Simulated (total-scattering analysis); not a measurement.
# Heating the diamond-type solid solution Ge₀.₇₄Si₀.₂₆: energy and volume

512 atoms of the diamond-type solid solution Ge₀.₇₄Si₀.₂₆ were heated step by step at zero pressure. The method: classical molecular dynamics, Tersoff potential (Tersoff, Phys. Rev. B 39, 5566 (1989)). Each point is an average over 5.2 ps; the energy holds the mean potential energy and 3/2 kT of motion. The run at 3650 K is left out, neither a sound crystal nor a full liquid.

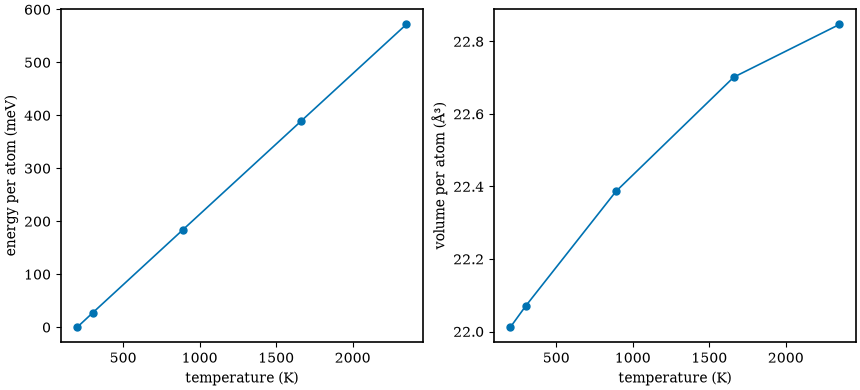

In the crystal the energy rises in a nearly straight line. Up to 890 K its slope is 3.09 k per atom (k is Boltzmann's constant). Classical mechanics gives 3 k for atoms on harmonic springs, half in motion and half in the springs: the rule of Dulong and Petit. Quantum effects, which this run leaves out, would lower it at low temperature. The volume per atom grows with it. A straight line up to 890 K means a linear expansion coefficient of 8.1 × 10⁻⁶ per K (a third of the relative slope of the volume). That is this potential's value, not a measured one. None of the runs shown melted in its few picoseconds. A small perfect crystal without a surface can be heated well beyond its melting point before it melts.

| T (K) | state | energy from the first point (meV/atom) | volume (Å³/atom) |
| --- | --- | --- | --- |
| 200 | crystal | 0.0 | 22.012 |
| 300 | crystal | 26.9 | 22.070 |
| 890 | crystal | 183.9 | 22.386 |
| 1660 | crystal | 388.4 | 22.701 |
| 2350 | crystal | 571.6 | 22.847 |

Values given without a source come from calculations.

Measured cost: 47 s on 1 thread of Intel Xeon Platinum 8488C (Sapphire Rapids), shared host (LAMMPS, dynamics of 58500 steps in all, Si133Ge379, 512 atoms).
